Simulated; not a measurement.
# Quasiparticle gap of InSe (layers cut from the bulk crystal)

How far does one-shot GW move the PBE gap of InSe (layers cut from the bulk crystal)?

Method: PBE, then G0W0 on it, plane waves, PAW.

## (1) Starting point

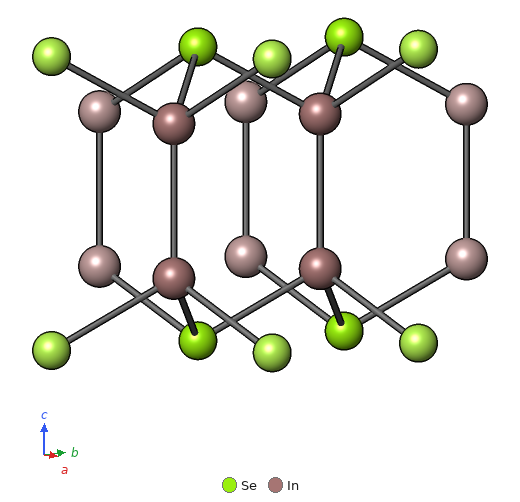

The cell as given, from the side, with the c axis up (selenium green, indium brown). 1×2×1 cells are drawn. Some periodic images of atoms are drawn too.

The cell holds 4 atoms: 2 Se and 2 In. Cell: a = 4.047 Å, b = 4.047 Å, c = 37.800 Å, α = 90.0°, β = 90.0°, γ = 120.0°. It derives from InSe. Vacuum lies along c.

The start is a generated structure, not a measured one. At the settings of the band run the largest force is still 0.07 eV/Å. The default PAW set here is soft_2. Its files were made with PBE. The Coulomb interaction is cut off across the vacuum.

## (2) Relaxation

The structure is relaxed first.

This step: DFT, PBE-D3(BJ), plane waves, PAW.

input.yaml

```yaml
crystal:
  lattice:
    - [4.0473293151, 0.0, 0.0]
    - [-2.0236646575, 3.5050900044, 0.0]
    - [0.0, 0.0, 37.8]
  atoms:
    - { symbol: Se, position: [0.33333333, 0.66666666, 0.4297975616] }
    - { symbol: In, position: [0.66666667, 0.33333334, 0.46304079] }
    - { symbol: In, position: [0.66666667, 0.33333334, 0.53695921] }
    - { symbol: Se, position: [0.33333333, 0.66666666, 0.5702024384] }
  periodic: [true, true, false]
kpoints:
  mp_grid: { grid: [6, 6, 1] }
hamiltonian:
  xc: pbe
  dispersion: d3bj
scf:
  occupations: { method: fermi_dirac, width: 0.02 }
relax:
  f_tol: 0.01
  max_steps: 100
  cell: {}
```

Started as:

```bash
> dft run input.yaml --threads 3 --pin off --max-ram 92160MiB --backend cuda --events-out ev --progress --plain --runs-dir out --devices 1 --max-vram 13GiB  # rebuilt from the run's record
```

Numbers of over 12 decimals in the logs are rounded to 6 here.

Output:

```text
GPUs: using 1 of 1 available (devices: 1).
Engine: dft, x86_64-unknown-linux-gnu
Pseudopotentials: kind: paw
Pseudopotential: Se, paw, valence charge 16, recommended cutoff 420 eV (normal), Se.paw
Pseudopotential: In, paw, valence charge 13, recommended cutoff 420 eV (normal), In.paw
Functional definition: PBE
  parameter kappa = 0.804
  parameter beta = 0.066725
  exchange = pbe_x(kappa = kappa, mu = beta*pi^2/3)
  correlation = pbe_c(beta = beta)
device memory: the entry about to start is reckoned to put 4.5 GiB on a device that reports 57.9 GiB free (of which the cap on the GPU budget leaves the run 13.0 GiB)
GPU FFT provider: cuFFT
GPU libraries: cuBLAS 13.8.2, cuFFT 12.4.0, cuSOLVER 12.3.4
Crystal: 4 atoms, lattice volume = 536.240 Å³
Basis set: ecut = 420 eV, 10519 PW (Γ), exchange–correlation on 60×60×512 points (8 copies of the dense FFT grid, shifted against one another)
Bands: 35, of which v1, the nominal top of the filled ones, is band 29 counted from 1 (28 counted from 0)
Symmetry: 12 space group operations
Space group: P-6m2 (ITA 187), of the structure as read, at distance tolerance 8.1e-5 Å
k-points: 7 of 36 (time reversal used)
Non-local potential: Se, projectors of the file, l = 0: 2, l = 1: 2, l = 2: 3, l = 3: 1
Non-local potential: In, projectors of the file, l = 0: 2, l = 1: 2, l = 2: 2, l = 3: 2
PAW form: soft (Blöchl's): semilocal exchange-correlation on the pseudo side does not see the compensation charge
PAW one-centre angular grid: Se, 590 points (default); XC on 64 Gauss nodes
PAW one-centre angular grid: In, 590 points (default); XC on 64 Gauss nodes
Initial density: superposition of atomic densities (neutral atoms: chi_scale 0, normalization atom), corrected by the library's trained network
Initial wavefunctions: pseudopotential atomic-orbital guess
GPU buffer pool allocated for 230400 grid points (all kernels)
GPU transforms: local potential and band sums: pruned to the plane-wave sphere, on 27×27×256
Functional: x = pbe(κ = 0.804, μ = 0.219515), c = pbe(β = 0.066725)
SCF iter   1: F=—  HF=-22136.800424 eV  |F-HF|=—  |Δ(HF+E_count)|=         —  Δρ=1.01e-3  dr2=1.20e-2  ethr=1.77e-3  ⟨swp⟩=13.4  Hψ=1481  notcnv=0
preconditioner: auto → Resta (q_TF=auto, 1.883 Å⁻¹)  ε∞=1.5  [insulator: Δε(μ)=1.479 eV  Ē_g=13.842 eV  σ=0.020 eV  W_gap=1.00  n_scr=64 (ndim 8)  ℏωp=9.9 eV  f_vac=0.764  D(μ)=0.00/eV (n_scr^D=0)  ε∞_Penn≈1.5  vacuum switching on, ρ_ref=1.4e-2 e/Å³]
SCF iter   2: F=—  HF=-22136.800059 eV  |F-HF|=—  |Δ(HF+E_count)|=   3.65e-4  Δρ=4.60e-4  dr2=5.74e-3  ethr=2.08e-5  ⟨swp⟩=4.0  Hψ=564  notcnv=0  defer=9
SCF iter   3: F=—  HF=-22136.799235 eV  |F-HF|=—  |Δ(HF+E_count)|=   8.24e-4  Δρ=2.41e-4  dr2=3.87e-4  ethr=9.90e-6  ⟨swp⟩=2.9  Hψ=345  notcnv=0  defer=9
SCF iter   4: F=—  HF=-22136.799481 eV  |F-HF|=—  |Δ(HF+E_count)|=   2.46e-4  Δρ=8.63e-5  dr2=3.83e-5  ethr=6.68e-7  ⟨swp⟩=2.9  Hψ=414  notcnv=0  defer=9
SCF iter   5: F=—  HF=-22136.799635 eV  |F-HF|=—  |Δ(HF+E_count)|=   1.54e-4  Δρ=2.51e-5  dr2=3.05e-6  ethr=6.60e-8  ⟨swp⟩=3.1  Hψ=456  notcnv=0  defer=9
SCF iter   6: F=—  HF=-22136.799642 eV  |F-HF|=—  |Δ(HF+E_count)|=   7.30e-6  Δρ=6.17e-6  dr2=1.90e-7  ethr=5.26e-9  ⟨swp⟩=3.1  Hψ=402  notcnv=0  defer=9
SCF iter   7: F=-22136.799643 eV  HF=-22136.799643 eV  |F-HF|=1.94e-8  |Δ(HF+E_count)|=   4.20e-7  Δρ=1.16e-6  dr2=7.50e-9  ethr=1.72e-10  ⟨swp⟩=6.0  Hψ=1026  notcnv=0
SCF 1 converged in 7 iterations: F = -22136.799643 eV  dr2 = 7.50e-9
  greatest PAW one-centre occupation: 1.000 electrons in one spin orbital (limit 2), on the Se atom at site 0 (counted from 0), in its partial waves of l = 2
relax step   1: F+E_penalty+E_count = -22136.79964252 eV  Δ(F+E_penalty+E_count) = +0.000e0 eV  max|allowed force component| = 1.756e-1 eV/Å  Δτ_max = 0.0000 Å  P = +0.144 N/m  Ω = 536.240 Å³  fix = [c, alpha, beta]  reactions: c +0.000 N/m  (7 SCF iters, dr2 threshold 1.00e-7 eV, accepted)
[...]
relax step   2: F+E_penalty+E_count = -22136.79418212 eV  Δ(F+E_penalty+E_count) = +5.460e-3 eV  max|allowed force component| = 2.750e-1 eV/Å  Δτ_max = 0.0827 Å  P = -0.672 N/m  Ω = 531.447 Å³  energy of the carried Pulay correction = +1.968e-4 eV  fix = [c, alpha, beta]  (6 SCF iters, dr2 threshold 4.00e-7 eV, rejected (line search))
[...]
relax step   3: F+E_penalty+E_count = -22136.80571472 eV  Δ(F+E_penalty+E_count) = -6.072e-3 eV  max|allowed force component| = 1.260e-2 eV/Å  Δτ_max = 0.0344 Å  P = -0.118 N/m  Ω = 532.956 Å³  energy of the carried Pulay correction = +1.345e-4 eV  fix = [c, alpha, beta]  reactions: c -0.000 N/m  (10 SCF iters, accepted)
[...]
relax step   4: F+E_penalty+E_count = -22136.80585161 eV  Δ(F+E_penalty+E_count) = -1.369e-4 eV  max|allowed force component| = 1.365e-2 eV/Å  Δτ_max = 0.0047 Å  P = -0.056 N/m  Ω = 531.983 Å³  energy of the carried Pulay correction = +1.746e-4 eV  fix = [c, alpha, beta]  reactions: c -0.000 N/m  (5 SCF iters, dr2 threshold 1.49e-8 eV, accepted)
[...]
relax step   5: F+E_penalty+E_count = -22136.80594832 eV  Δ(F+E_penalty+E_count) = -9.671e-5 eV  max|allowed force component| = 1.524e-3 eV/Å  Δτ_max = 0.0020 Å  P = +0.000 N/m  Ω = 531.226 Å³  energy of the carried Pulay correction = +2.059e-4 eV  fix = [c, alpha, beta]  reactions: c +0.000 N/m  (5 SCF iters, dr2 threshold 1.16e-8 eV, accepted)
[...]
relax step   6: F+E_penalty+E_count = -22136.80572924 eV  Δ(F+E_penalty+E_count) = +2.191e-4 eV  max|allowed force component| = 1.457e-3 eV/Å  Δτ_max = 0.0000 Å  P = +0.000 N/m  Ω = 531.226 Å³  fix = [c, alpha, beta]  reactions: c +0.000 N/m  stress off target by 8.17e-5 N/m on what of the cell is left free  SCF on the basis re-selected at this cell (its energy is not comparable with the rows above)  (5 SCF iters)
basis re-selected at this cell: Δ(F+E_penalty+E_count) = +2.191e-4 eV, ΔP = -0.000 N/m vs the last step (what re-selecting the basis moved, of the pressure what is left beyond the Pulay correction that the steps carried, after the strain that the cell walked since its last selection, with what the two solves' SCF thresholds leave and, on support functions, any second-order correction that the steps lacked; it is no measure of the basis error at this ecutwfc). The dense FFT grid was sized anew with the basis: this SCF ran on 27×27×256 points, the steps before it on 30×30×256, so part of this shift can come from that change (see relax.cell in the input reference). [rest of the remark cut]
SCF converged after 5 iterations
Free energy (F): -22136.805729 eV
Harris-Foulkes:  -22136.805729 eV  (|F-HF|=1.09e-10)
Internal energy: -22136.805729 eV  (E = F + TS)
E sigma→0 (E₀):  -22136.805729 eV
Fermi energy:    -5.159388 eV
--- Per-component energies (eV) ---
  E_band       = -1634.394517
  E_kinetic    = 721.828797
  E_local      = -156429.045407  (includes V_loc(G=0)·N_el)
  E_nonlocal   = -457.054583
  E_hartree    = 77546.531703
  E_xc         = -638.185242
  E_vxc        = -393.745668  (∫ρ·V_xc dr)
  E_paw        = -12132.837730  (= ΣΔE_a)
  E_vpaw       = -169.439707  (= ΣTr[D̂ρ^β])
  E_aug_tail   = -0.001150  (compensation charges beyond the density's cutoff)
  E_ewald      = 69252.843082
  E_disp       = -0.885200  (pairwise vdW)
  E_smearing   = -0.000000  (= −TS)
  E_closure    = -0.000000  (closes the sum)
  Σ components = -22136.805729   (vs F -22136.805729, Δ=0.00e0)
--- Forces (eV/Å), atoms counted from 1 ---
  atom   1  Se     0.00000000     0.00000000     0.00022924
  atom   2  In    -0.00000000    -0.00000000    -0.00145745
  atom   3  In    -0.00000000    -0.00000000     0.00145745
  atom   4  Se     0.00000000     0.00000000    -0.00022924
  max |Σ_I F_I| component: 1.39e-17 eV/Å
--- 2D stress c σ (N/m, compression-positive) ---
        0.000082      -0.000000       0.000000
       -0.000000       0.000082       0.000000
        0.000000       0.000000       0.000000
  P = ½ c Tr σ = 0.0001 N/m
--- Band table (eV; the first three rows and the last of 7) ---
  k-point 0: bands = [... 25 lower, -6.4381, -6.3644, -6.3644, -6.0583, -4.3650, -3.1481, -0.9145 (-0.9145°), -0.9145 (-0.9145°), ... 2 higher]
  k-point 1: bands = [... 25 lower, -7.3829, -6.7431, -6.6353, -5.9898, -3.4506, -2.4827, -1.5787 (-1.5787°), -0.7129 (-0.7129°), ... 2 higher]
  k-point 2: bands = [... 25 lower, -7.6799, -7.2543, -7.0965, -6.3291, -3.4727, -3.3492, -1.4469, -1.1607, ... 2 higher]
  k-point 6: bands = [... 25 lower, -8.7162, -7.7044, -7.2466, -7.0577, -3.4141, -2.8802, -1.9428, -0.9337, ... 2 higher]
  ° read free of the cell's end (the report's vacuum.weakly_bound_levels)
--- Relaxed structure (5 steps of the walk, 4 accepted, 1 SCFs on fresh bases) ---
  F+E_penalty+E_count = -22136.80572924 eV   max|allowed force component| = 1.457e-3 eV/Å   (the final SCF, on the basis selected at the relaxed cell)
  cell:  # Å, volume = 531.2258 Å³
    - [4.028361, -2.8732172553551005e-11, 0.0]
    - [-2.014180, 3.488663, 0.0]
    - [0.0, 0.0, 37.8]
  atoms:
    - { symbol: Se, position: [0.333333, 0.666667, 0.428793] }
    - { symbol: In, position: [0.666667, 0.333333, 0.463038] }
    - { symbol: In, position: [0.666667, 0.333333, 0.536962] }
    - { symbol: Se, position: [0.333333, 0.666667, 0.571207] }
```

Run time: 20 s. Hardware: 1 × NVIDIA H100 80GB HBM3 (shared by 6 runs) with 3 threads of AMD EPYC 7R13 (Zen 3), shared host; peak memory 1.1 GiB; 15 s of CPU time.

Relaxation path:

```csv
step,energy less that of the first step (eV),largest force component (eV/Å),volume (Å³)
1,0.0000,0.1756,536.24
2,0.0055,0.2750,531.45
3,-0.0061,0.0126,532.96
4,-0.0062,0.0137,531.98
5,-0.0063,0.0015,531.23
6*,-0.0061,0.0015,531.23
```

Relaxation steps marked * repeat the geometry before them on a plane-wave basis chosen anew for their cell, so energy and pressure can jump there. Relaxation step 2 was tried and not accepted.

Forces are held to the 12 operations that the run works with; a distortion that breaks them can't arise in this run.

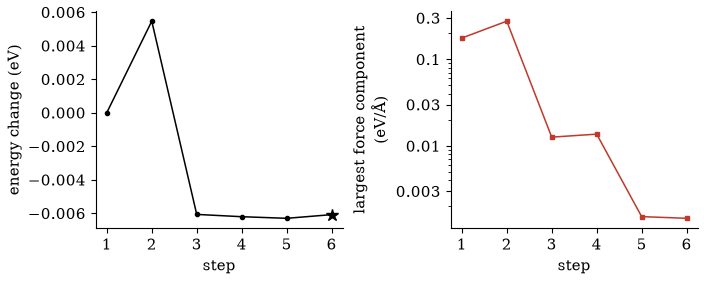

Energy and largest force along the relaxation. Stars mark steps on a basis chosen anew.

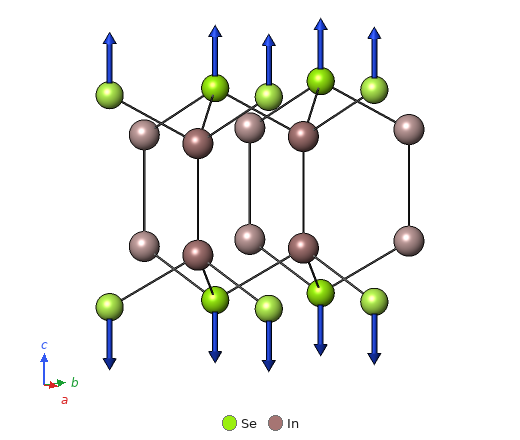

Displacements in the relaxation, exaggerated, measured against the changing cell; the longest in the cell stands for 0.04 Å. 1×2×1 cells are drawn. Some periodic images of atoms are drawn too.

```csv
cell as run,before,after,change
a (Å),4.047,4.028,-0.5 %
b (Å),4.047,4.028,-0.5 %
```

The atoms that moved most (Å, along periodic axes as changes of fractional coordinates times the final cell, across vacuum about the mean position):

```csv
atom,dx,dy,dz,length
Se1,0.000,0.000,-0.038,0.038
Se4,0.000,0.000,0.038,0.038
```

Final coordinates:

```cif
data_structure
_symmetry_space_group_name_H-M 'P 1'
_symmetry_Int_Tables_number 1
_cell_length_a 4.0284
_cell_length_b 4.0284
_cell_length_c 37.8000
_cell_angle_alpha 90.000
_cell_angle_beta 90.000
_cell_angle_gamma 120.000
_cell_volume 531.23
loop_
_atom_site_label
_atom_site_type_symbol
_atom_site_fract_x
_atom_site_fract_y
_atom_site_fract_z
_atom_site_occupancy
Se1 Se 0.33333 0.66667 0.42879 1
In2 In 0.66667 0.33333 0.46304 1
In3 In 0.66667 0.33333 0.53696 1
Se4 Se 0.33333 0.66667 0.57121 1
```

The program's warnings for this run: band table not solved further.

## (3) The PBE band structure

Levels along a band path and on the mesh show where this functional puts the band edges.

This step: DFT, PBE, plane waves, PAW.

The cell differs from the one that the last finished run ended in (c 37.800 → 34.000 Å).

input.yaml

```yaml
crystal:
  lattice:
    - [4.0283608186, 0.0, 0.0]
    - [-2.0141804093, 3.4886628045, 0.0]
    - [0.0, 0.0, 34.0]
  atoms:
    - { symbol: Se, position: [0.3333333333, 0.6666666667, 0.4208345916] }
    - { symbol: In, position: [0.6666666667, 0.3333333333, 0.4589064024] }
    - { symbol: In, position: [0.6666666667, 0.3333333333, 0.5410935976] }
    - { symbol: Se, position: [0.3333333333, 0.6666666667, 0.5791654084] }
  periodic: [true, true, false]
kpoints:
  mp_grid: { grid: [6, 6, 1] }
  band_path:
    path:
      - [0, 0, 0]
      - [0.5, 0, 0]
      - [0.3333333333333, 0.3333333333333, 0]
      - [0, 0, 0]
    npoints: 10
hamiltonian:
  xc: pbe
scf:
  occupations: { method: fermi_dirac, width: 0.02 }
  n_extra_bands: 5
output:
  eigenvalues: true
  forces: true
  stress: true
  write_density: true
  write_potential: true
  elf: true
  volumetric_format: npy
```

Output:

```text
[...]
GPUs: using 1 of 1 available (devices: 1).
[...]
GPU FFT provider: cuFFT
GPU libraries: cuBLAS 13.8.2, cuFFT 12.4.0, cuSOLVER 12.3.4
Crystal: 4 atoms, lattice volume = 477.822 Å³
Basis set: ecut = 420 eV, 9353 PW (Γ), exchange–correlation on 54×54×480 points (8 copies of the dense FFT grid, shifted against one another)
Bands: 34, of which v1, the nominal top of the filled ones, is band 29 counted from 1 (28 counted from 0)
Symmetry: 12 space group operations
[...]
k-points: 7 of 36 (time reversal used)
[...]
GPU buffer pool allocated for 174960 grid points (all kernels)
[...]
SCF iter   1: F=—  HF=-22135.921143 eV  |F-HF|=—  |Δ(HF+E_count)|=         —  Δρ=1.05e-3  dr2=1.25e-2  ethr=1.77e-3  ⟨swp⟩=14.6  Hψ=1423  notcnv=0
[...]
SCF iter   7: F=-22135.920536 eV  HF=-22135.920535 eV  |F-HF|=1.86e-8  |Δ(HF+E_count)|=   3.74e-7  Δρ=9.77e-7  dr2=4.64e-9  ethr=1.72e-10  ⟨swp⟩=20.6  Hψ=2310  notcnv=0
SCF 1 converged in 7 iterations: F = -22135.920536 eV  dr2 = 4.64e-9
  Residual-converged pass: ⟨swp⟩=1.1  Hψ=267  notcnv=0  max |occ|·‖R‖ = 6.8e-9 eV (tolerance 1.0e-8 eV)  dr2=4.64e-9  dr2_onsite=2.50e-9  max |Δocc| = 7.2e-27
[...]
NSCF: frozen V_eff on 31 k-points
SCF converged after 7 iterations
Free energy (F): -22135.920536 eV
[...]
Internal energy: -22135.920536 eV  (E = F + TS)
E sigma→0 (E₀):  -22135.920536 eV
Fermi energy:    -5.159350 eV
[...]
--- Forces (eV/Å), atoms counted from 1 ---
  atom   1  Se     0.00000000     0.00000000    -0.07320952
  atom   2  In     0.00000000    -0.00000000    -0.06061753
  atom   3  In     0.00000000    -0.00000000     0.06061753
  atom   4  Se     0.00000000     0.00000000     0.07320952
  max |Σ_I F_I| component: 2.78e-17 eV/Å
--- 2D stress c σ (N/m, compression-positive) ---
        1.101518       0.000000       0.000000
        0.000000       1.101518       0.000000
        0.000000       0.000000       0.000000
  P = ½ c Tr σ = 1.1015 N/m
--- Band table (eV; the first three rows and the last of 7) ---
  k-point 0: bands = [... 25 lower, -6.4381, -6.3644, -6.3644, -6.0582, -4.3650, -3.1481, -0.9145, -0.9145, ... 1 higher]
  k-point 1: bands = [... 25 lower, -7.3829, -6.7431, -6.6353, -5.9897, -3.4506, -2.4826, -1.5786 (-1.5786°), -0.7129, ... 1 higher]
  k-point 2: bands = [... 25 lower, -7.6798, -7.2543, -7.0964, -6.3291, -3.4726, -3.3492, -1.4468, -1.1607, ... 1 higher]
  k-point 6: bands = [... 25 lower, -8.7162, -7.7044, -7.2466, -7.0577, -3.4140, -2.8801, -1.9427, -0.9337, ... 1 higher]
  ° read free of the cell's end (the report's vacuum.weakly_bound_levels)
```

Run time: 12 s. Hardware: 1 × NVIDIA H100 80GB HBM3 (shared by 6 runs) with 3 threads; peak memory 1.1 GiB; 5.3 s of CPU time.

Reading the cycles: dr2 is the Hartree energy of the density residual (eV), the measure of convergence; HF is the Harris–Foulkes estimate of the energy, which meets the free energy F at convergence.

Numbers from this step:

| Quantity | Value |
| --- | --- |
| filled bands | 29 |
| gap | 1.622 eV |
| valence top at | k = (0.100, 0.100, 0.000) |
| conduction bottom at | Γ |
| least direct gap | 1.693 eV |
| cell height | 34 Å |
| thickness between outer atoms | 5.383 Å |
| ionisation potential (top face) | 5.987 eV |
| electron affinity (top face) | 4.365 eV |

Over mesh and path the gap is 1.622 eV, from k = (0.100, 0.100, 0.000) to k = Γ. The least direct gap found is 1.693 eV, at k = Γ. On the 6×6×1 mesh alone the same run gives 1.625 eV, so that mesh misses an edge of PBE: 1.625 − 1.622 = +0.003 eV.

The electronic bands at the labelled points (eV, zero at the top of the highest nominally filled band):

```csv
point,band 26,band 27,band 28,band 29,band 30,band 31,band 32,band 33
Γ,-0.45,-0.38,-0.38,-0.07,1.62,2.84,5.07,5.07
M,-1.53,-1.49,-1.31,-0.92,2.32,2.33,4.22,4.54
K,-2.73,-1.72,-1.26,-1.07,2.57,3.11,4.04,5.05
Γ,-0.45,-0.38,-0.38,-0.07,1.62,2.84,5.07,5.07
```

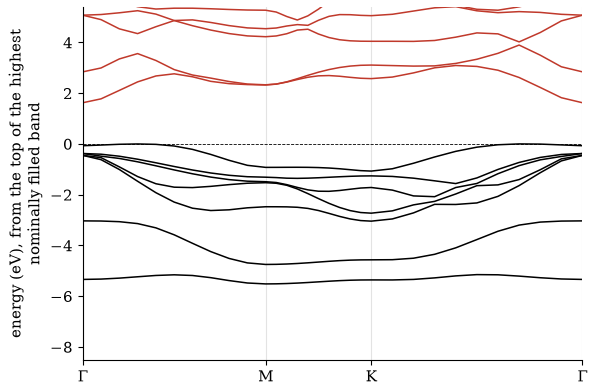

Electronic bands along the path; lines of filled and empty bands in two colours.

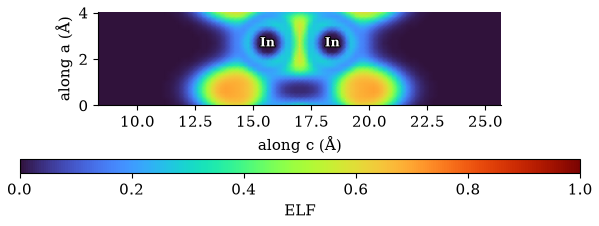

ELF in the ca plane at fractional y = 0.333, with atoms of In within 0.2 Å of it. It is the smooth field of the valence electrons, not physical close to the nuclei. The far vacuum is left out of the map.

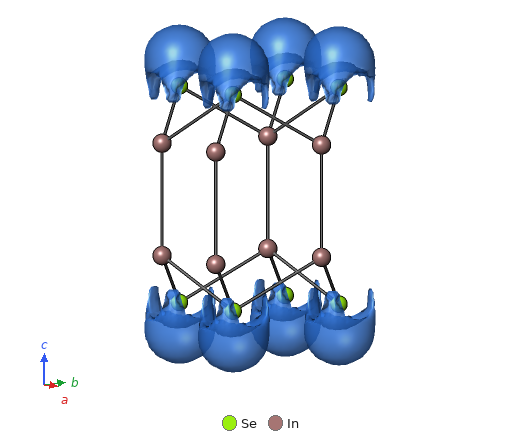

Surface of ELF = 0.8. 2×2×1 cells are drawn.

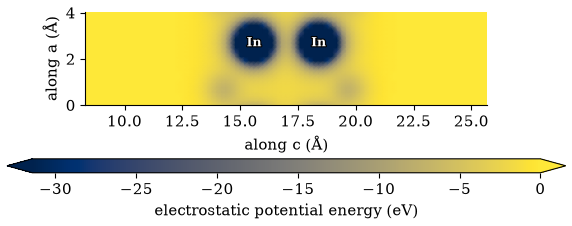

Electrostatic potential energy in the ca plane at fractional y = 0.333, with atoms of In within 0.2 Å of it. With pseudopotentials it is smooth inside the atoms' cores, unlike the true potential. The far vacuum is left out of the map.

[end of part 1 of 2]

[Paths, hosts, dates, memory and timing lines, banners, echoed tables and standing remarks are left out of the program output.]

[Logs are printed without paths, hosts, clocks, repeated set-up lines and the standing remarks that a program may print on its own settings, such as how far it seeks lower states.]

[Runs of the session that timed out or met a known fault of the program may be left out.]

[Cells called generated may have been cut or substituted from an entry of the Crystallography Open Database or the Materials Project.]

[Hosts, paths, dates, database ids (printed as entryN), source tags and the programs' standing remarks are cut or masked in the printed files.]
